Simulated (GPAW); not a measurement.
**BN: accuracy against cost in an optics calculation**

Aim: the local-field cutoff that the static response and the spectrum of BN need.

Method: DFT, PBE, plane-wave PAW (GPAW data sets), scalar-relativistic, RPA, optical limit, in GPAW 26.7.0.

The database entry behind the starting cell differs from later determinations by our own check (about 0.3 % short, minor phase), so it need not match the best structure at ambient conditions.

## Step 1: The structure

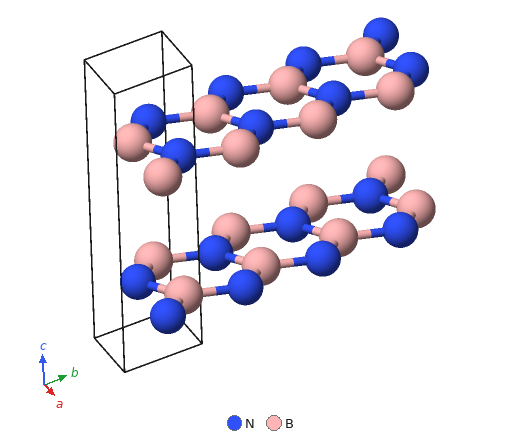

Start, viewed slightly off an axis; nitrogen blue, boron pink. 2×4×1 cells are drawn.

Structure file:

```xyz
4
Lattice="2.4982 0.0000 0.0000 -1.2491 2.1635 0.0000 0.0000 0.0000 6.6357" Properties=species:S:1:pos:R:3 pbc="T T T"
N     1.2491    0.7212    1.6589
N     0.0000    1.4424    4.9768
B     1.2491    0.7212    4.9768
B     0.0000    1.4424    1.6589
```

## Step 2: Spectrum

Transitions between filled and empty bands, summed over the zone, give the optical response, so mesh, band count and broadening shape it.

The size of the dielectric matrix is changed.

The input, df.py:

```python
from gpaw.response.df import DielectricFunction

df = DielectricFunction('full.gpw', frequencies={'type': 'nonlinear', 'domega0': 0.03, 'omega2': 8},
                        ecut=15,
                        eta=0.12,
                        nbands=30,
                        txt='df.txt')
for direction in ['x']:
    df.get_dielectric_function(xc='RPA', direction=direction, filename=f'df_{direction}.csv')
```

Started as:

```bash
$ OMP_NUM_THREADS=1 python df.py
```

Numbers of over 12 decimals in the logs are rounded to 6 here.

Log:

```text
Using integrator: PointIntegrator
NonLinearFrequencyDescriptor(from 0.000 to 53.918 eV, 475 points)
Nonperiodic BCs:  [False False False]
Using integrator: PointIntegrator
NonLinearFrequencyDescriptor(from 0.000 to 53.918 eV, 475 points)
Nonperiodic BCs:  [False False False]

Calculating chi0 body with:
    Ground state adapter containing:
    Number of spins: 1
    Number of kpoints: 1125
    Number of irreducible kpoints: 119
    Number of completely occupied states: 8
    Number of partially occupied states: 8

    Linear response parametrization:
    q_c: [0.0, 0.0, 0.0]
[...]
Calculating chi0 optical extensions with:
    Ground state adapter containing:
    Number of spins: 1
    Number of kpoints: 1125
    Number of irreducible kpoints: 119
    Number of completely occupied states: 8
    Number of partially occupied states: 8

    Linear response parametrization:
    Number of frequency points: 475
    Planewave cutoff: 15.0
    Number of bands: 30
    Number of planewaves: 5
    Broadening (eta): 0.12
Integrating chi0 head and wings.

Symmetries of q_c:
    Direct symmetries (Uq -> q): 12
    Indirect symmetries (TUq -> q): 0
In total 12 allowed symmetries.

119 groups of equivalent kpoints. 89.422222% reduction.

Integral kind: spectral function wings
```

Elapsed: 7.3 s, on 1 thread of Arm Neoverse V2, shared host; peak memory 0.21 GiB.

The Im ε, E ∥ x has structure finer than the step of the table below, so its rows give means over 1 eV, whole bins alone (the curve runs from 0 to 14.0 eV). Peaks (eV: height): 5.9: 12.5.

Values under the direct gap are tails of Lorentzian lines. The Im ε, E ∥ x by photon energy; means over each step:

```tsv
photon energy (eV)	Im ε, E ∥ x
1	0.0200
2	0.0493
3	0.114
4	0.472
5	6.11
6	8.71
7	3.36
8	1.51
9	0.985
10	0.726
11	0.743
12	0.961
13	4.00
```

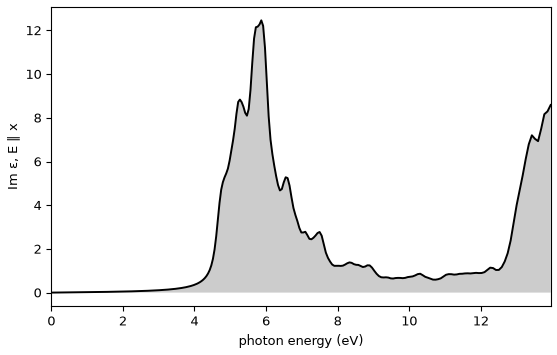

Im ε, E ∥ x against photon energy.

## Step 3: Local-field cutoff

This series holds local fields. The dielectric matrix grows with this cutoff, and its cost grows faster.

Edit df.py of step 2 so:

```diff
@@ -3,3 +3,3 @@
 df = DielectricFunction('full.gpw', frequencies={'type': 'nonlinear', 'domega0': 0.03, 'omega2': 8},
-                        ecut=15,
+                        ecut=25,
                         eta=0.12,
```

The other runs of the series differ from it in this setting alone.

```tsv
local-field cutoff	electronic dielectric constant ε∞ along x	against the last (%)	main peak (eV)	curve against the last (%)	time	memory (GiB)
15 eV	4.835	+6.13	5.86	15.0	7.3 s	0.21
25 eV	4.835	+6.13	5.86	15.0	7.4 s	0.21
35 eV	4.79	+5.14	5.87	12.3	7.8 s	0.21
90 eV	4.603	+1.04	5.90	4.2	8.3 s	0.29
110 eV	4.588	+0.70	5.90	2.7	9.4 s	0.35
140 eV	4.556	+0.00	5.90	0.0	11 s	0.62
```

The curve's departure is the area between Im ε of a run and of the last, over the area under the last, as far as both reach. Times are for 1 thread of Arm Neoverse V2, shared host.

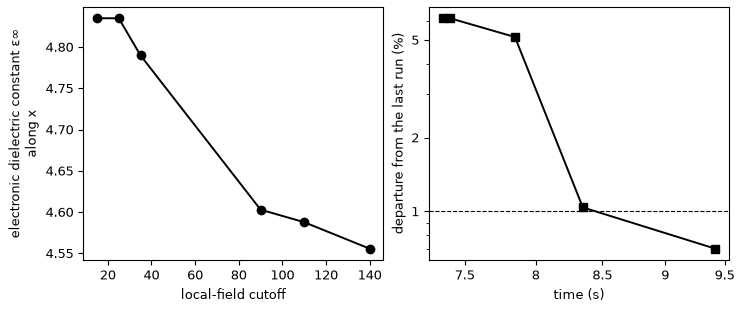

The result against the local-field cutoff, and its departure from the last run against time; the dashed line marks 1 %.

The Im ε has structure finer than the step of the table below, so its rows give means over 1 eV, whole bins alone (the curve runs from 0 to 14.0 eV). Peaks (eV: height): 15 eV 5.9: 12.5; 90 eV 5.9: 11.9; 140 eV 5.9: 11.9.

The runs together. The Im ε by photon energy; means over each step:

```tsv
photon energy (eV)	15 eV	90 eV	140 eV
1	0.0200	0.0180	0.0179
2	0.0493	0.0440	0.0438
3	0.114	0.101	0.1000
4	0.472	0.397	0.394
5	6.11	5.07	5.03
6	8.71	8.30	8.31
7	3.36	3.41	3.43
8	1.51	1.52	1.52
9	0.985	0.986	0.970
10	0.726	0.722	0.687
11	0.743	0.720	0.677
12	0.961	0.867	0.811
13	4.00	3.24	2.80
```

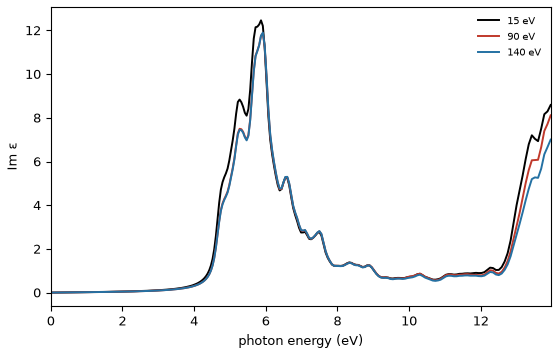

Im ε, plotted against photon energy.

From 110 eV on, the result stays within 1 % of the last run, at 82 % of its time. The whole curve is within 5 % from 90 eV on.

## Step 4: Summary of results

```json
{
 "local-field cutoff": "110 eV (4.588, 9.4 s)"
}
```

**Reading.** Settings that hold the static response within 1 %: local-field cutoff: 110 eV. The cheapest run is off by 6.1 %. For the whole curve within 5 %: local-field cutoff: 90 eV. The other settings weren't varied here. Convergence concerns the numerics only. Excitons and phonon-assisted transitions are missing; PBE gaps are as a rule too small, which pulls the onset down and ε∞ up. The sum runs over mesh points, so small or evenly spaced maxima can still be ripples of the mesh. The local-field cutoff is low, so local fields may not be converged.

[Machine, clock and banner lines and Python warnings are left out of the logs.]

[Logs are printed without paths, hosts, clocks, repeated set-up lines and the standing remarks that a program may print on its own settings, such as how far it seeks lower states.]

[Hosts, paths, dates, database ids (printed as entryN), source tags and the programs' standing remarks are cut or masked in the printed files.]
